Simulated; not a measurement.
# Band structure of CaO by LDA and r²SCAN

CaO (space group P6₃/mmc, No. 194); a = 3.909 Å and c = 4.683 Å. The same cell and path were run with LDA and r²SCAN. Each set has its zero at its own valence-band top.

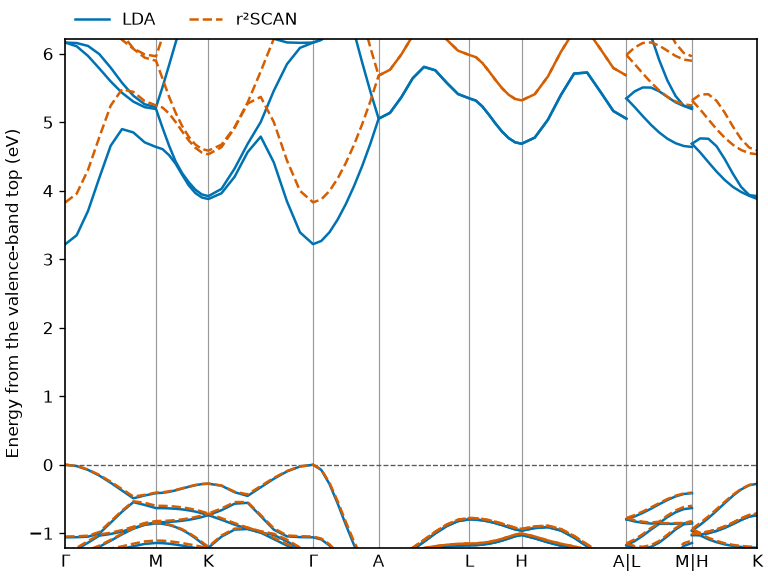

```
functional  gap on the path (eV)  smallest vertical gap (eV)  valence top  conduction bottom
       LDA                  3.22                        3.22            Γ                  Γ
    r²SCAN                  3.83                        3.83            Γ                  Γ
```

r²SCAN gives the widest gap on this path, 3.83 eV, and LDA the narrowest, 3.22 eV: 0.61 eV apart. Both band edges stay at the same points. This is not the usual form of CaO, which has the space group Fm3̄m.

Unless a measurement is named, the values are calculated.

What the underlying runs cost (CaO, 4 atoms, k-mesh 9×9×6), all on 2 threads of Arm Neoverse V2, shared host:

| run | level | cutoff | dense mesh | wall time |
| --- | --- | --- | --- | --- |
| cell relaxation | LDA | 420 eV | – | 4.5 s |
| SCF, dense-mesh levels and bands, from a saved state | LDA | 420 eV | 18×18×12 | 7.2 s |
| SCF | r2SCAN | 500 eV | – | 3.8 s |
| SCF, dense-mesh levels and bands, from a saved state | r2SCAN | 500 eV | 15×15×12 | 12 s |
